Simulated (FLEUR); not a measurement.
## Energy of Ta along an even scaling of the cell

System: Ta (Im-3m, 1 atom in the cell).
Method: Kohn-Sham DFT of a periodic cell, RPBE, spin-orbit coupling, all-electron, spin-polarised (FLEUR MaX-R8.1 (patched build s14)).

The 5 runs differ only in the geometry, by an even scaling of the cell at fixed fractional positions. The structure derives from an entry of the Crystallography Open Database.

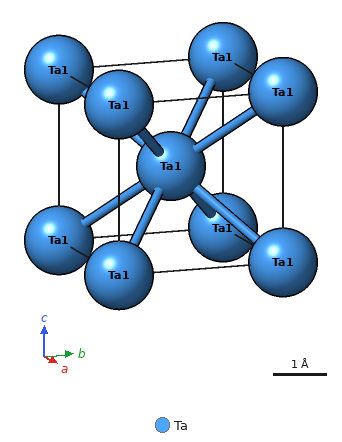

Figure 1. The structure of run 3 (ball-and-stick view of the cell 2 times as large as that of the calculation, set on its symmetry axes, seen slightly off an axis; atoms are numbered from 1 in the order of the input).

### Input of run 3
```
<?xml version="1.0" encoding="UTF-8" standalone="no"?>
<fleurInput fleurInputVersion="0.39">
   <comment>
      Ta                                                                                                  
   </comment>
   <calculationSetup>
      <cutoffs Kmax="4.5" Gmax="22.5" GmaxXC="22.5" numbands="all"/>
      <scfLoop itmax="60" minDistance="0.00001" maxIterBroyd="15" imix="Anderson" alpha="0.05" precondParam="0.0" spinf="2.0"/>
      <coreElectrons ctail="T" frcor="F" kcrel="0" coretail_lmax="0"/>
      <xcFunctional name="Rpbe" relativisticCorrections="F"/>
      <magnetism jspins="2"/>
      <soc l_soc="T" theta="0.9553166" phi="0.7853982" spav="F"/>
      <expertModes spex="0" secvar="F"/>
      <geometryOptimization l_f="F" forcealpha="1.0" forcemix="BFGS" epsdisp="0.00001" epsforce="0.00001"/>
      <ldaU l_linMix="F" mixParam="0.05" spinf="1.0"/>
   </calculationSetup>
   <cell>
      <bzIntegration valenceElectrons="27.0" mode="gauss" fermiSmearingEnergy="0.00367493">
         <kPointListSelection listName="default-1"/>
         <!-- k-points included here -->
         <xi:include xmlns:xi="http://www.w3.org/2001/XInclude" href="kpts.xml"> </xi:include>
      </bzIntegration>
      <!-- symmetry operations included here -->
      <xi:include xmlns:xi="http://www.w3.org/2001/XInclude" href="sym.xml"> </xi:include>
      <bulkLattice scale="1.0000000000">
         <bravaisMatrix>
            <row-1>   -3.1204669550294879     3.1204669550294879     3.1204669550294879</row-1>
            <row-2>    3.1204669550294879    -3.1204669550294879     3.1204669550294879</row-2>
            <row-3>    3.1204669550294879     3.1204669550294879    -3.1204669550294879</row-3>
         </bravaisMatrix>
      </bulkLattice>
   </cell>
   <atomSpecies>
      <species name="Tantalum (-.210" element="Ta" atomicNumber="73">
         <mtSphere radius="2.45" gridPoints="827" logIncrement="0.016"/>
         <atomicCutoffs lmax="10" lnonsphr="8"/>
         <electronConfig flipSpins="F">
            <coreConfig>(1s1/2) (2s1/2) (2p1/2) (2p3/2) (3s1/2) (3p1/2) (3p3/2) (4s1/2) (3d3/2) (3d5/2) (4p1/2) (4p3/2) (4d3/2) (4d5/2)</coreConfig>
            <valenceConfig>(5s1/2) (5p1/2) (5p3/2) (6s1/2) (4f5/2) (4f7/2) (5d3/2) (5d5/2)</valenceConfig>
            <stateOccupation state="(5d3/2)" spinUp="0.6" spinDown="0.6"/>
            <stateOccupation state="(5d5/2)" spinUp="0.795" spinDown="1.005"/>
         </electronConfig>
         <energyParameters s="6" p="6" d="5" f="4"/>
         <lo type="SCLO" l="0" n="5" eDeriv="0"/>
         <lo type="SCLO" l="1" n="5" eDeriv="0"/>
         <lo type="SCLO" l="2" n="5" eDeriv="2"/>
         <lo type="SCLO" l="3" n="4" eDeriv="2"/>
      </species>
   </atomSpecies>
   <atomGroups>
      <atomGroup species="Tantalum (-.210">
         <relPos label="                   1">.0000000000 .0000000000 .0000000000</relPos>
         <force calculate="T" relaxXYZ="TTT"/>
      </atomGroup>
   </atomGroups>
   <output dos="F" band="F" slice="F">
      <checks vchk="F" cdinf="F"/>
      <bandDOS minEnergy="-.5*Htr" maxEnergy="0.5*Htr" sigma="0.015" storeEVData="T"/>
      <vacuumDOS vacdos="F" integ="F" star="F" nstars="0" locx1="0.0" locy1="0.0" locx2="0.0" locy2="0.0" nstm="0" tworkf="0.0"/>
      <unfoldingBand unfoldBand="F" supercellX="1" supercellY="1" supercellZ="1"/>
      <plotting iplot="0" polar="F">
         <plot TwoD="T" vec1="  1.0  0.0  0.0" vec2="  0.0  1.0  0.0" vec3="  0.0  0.0  1.0" zero="  0.0  0.0  0.0" file="plot"/>
      </plotting>
      <chargeDensitySlicing numkpt="0" minEigenval="0.0" maxEigenval="0.0" nnne="0" pallst="F"/>
      <specialOutput eonly="F"/>
      <magneticCircularDichroism mcd="F" energyLo="-10.0" energyUp="0.0"/>
   </output>
  <!-- We include the file relax.xml here to enable relaxations (see documentation) -->
  <xi:include xmlns:xi="http://www.w3.org/2001/XInclude" href="relax.xml"> <xi:fallback/> </xi:include>
</fleurInput>
```

Command:
```bash
inpgen -f crystal.txt -profile moderate; fleur
```

Run 2 has the same physical settings and fractional positions; its lattice vectors (Å) are:
```
  -1.628963    1.628963    1.628963
   1.628963   -1.628963    1.628963
   1.628963    1.628963   -1.628963
```

### Results, with one run withheld

| run | volume per atom (Å³) | free energy per atom, from the lowest run given (meV) |
| --- | --- | --- |
| 1 | 16.930 | 117.51 |
| 2 | 17.290 | ? |
| 3 | 18.010 | 14.86 |
| 4 | 18.731 | 0.00 |
| 5 | 19.091 | 5.70 |

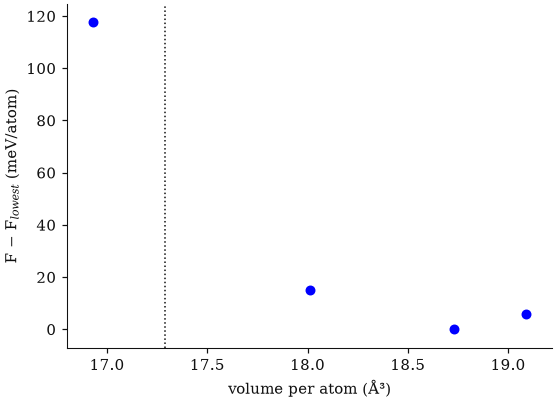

Figure 2. Free energy per atom of the runs given; the dotted line marks run 2.

Fit the runs given and predict run 2.

A quadratic polynomial in V^(−2/3) (the Birch–Murnaghan form), fitted to the 4 runs given, misses them by at most 0.03 meV per atom. With x = V^(−2/3) − 0.14475 Å⁻², it reads F = 8.6886 + 6776.9 x + 1.2939e+06 x² (meV per atom). At run 2 it gives 71.14 meV per atom, and the run itself gives 71.07. The fit has its minimum at 18.662 Å³ per atom, where V d²F/dV² gives 199 GPa: the bulk modulus at this level, since symmetry fixes the shape and the positions.

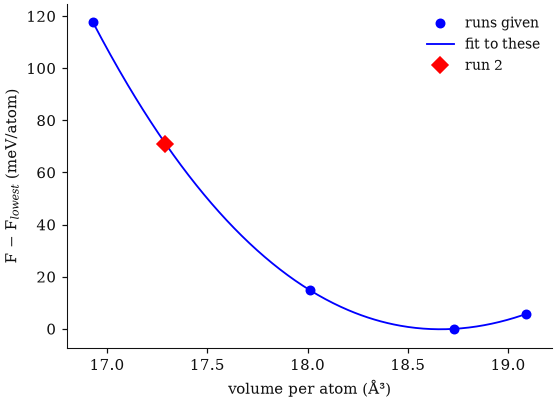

Figure 3. The fit and the withheld run.

### Output (run 2)
```
Welcome to FLEUR        (www.flapw.de)
      MaX-Release 8.1          (www.max-centre.eu)

 ========== k-point set info ==========
 Selected k-point list: default-1
 k-point list type: mesh
 7 x 7 x 7
 Number of k points: 60

 ------------Calculation Setup---------------------------
 Number of OMP-threads    :            1
 Number of basis functions:          217
 Approximate size of matrices (H+S) per k-point:         0.001 GB
 --------------------------------------------------------

 Iteration:     1   Distance:      10.12912489 me/bohr^3

 Iteration:     2   Distance:       9.02193045 me/bohr^3

 Iteration:     3   Distance:       5.01689135 me/bohr^3

 Iteration:     4   Distance:       1.33151352 me/bohr^3

 Iteration:     5   Distance:       1.18115677 me/bohr^3

 Iteration:     6   Distance:       0.25882486 me/bohr^3

 Iteration:     7   Distance:       0.17697214 me/bohr^3

 Iteration:     8   Distance:       0.02805225 me/bohr^3

 Iteration:     9   Distance:       0.02925133 me/bohr^3

 Iteration:    10   Distance:       0.00415589 me/bohr^3

 Iteration:    11   Distance:       0.00430670 me/bohr^3

 Iteration:    12   Distance:       0.00126571 me/bohr^3

 Iteration:    13   Distance:       0.00008025 me/bohr^3

 Iteration:    14   Distance:       0.00008487 me/bohr^3

 Iteration:    15   Distance:       0.00002098 me/bohr^3

 Iteration:    16   Distance:       0.00001767 me/bohr^3

 Iteration:    17   Distance:       0.00000647 me/bohr^3

 ********************************************************************
 Run finished successfully
 Stop message:
   all done
 ********************************************************************
```

Cost: 5 timed runs behind this (RPBE equation of state with spin-orbit coupling) took 3.1 to 4.5 min of wall time each (median 3.6 min), on one thread of Intel Xeon Platinum 8175M (Skylake/Cascade Lake). The hosts were shared with other jobs, which can slow a run.
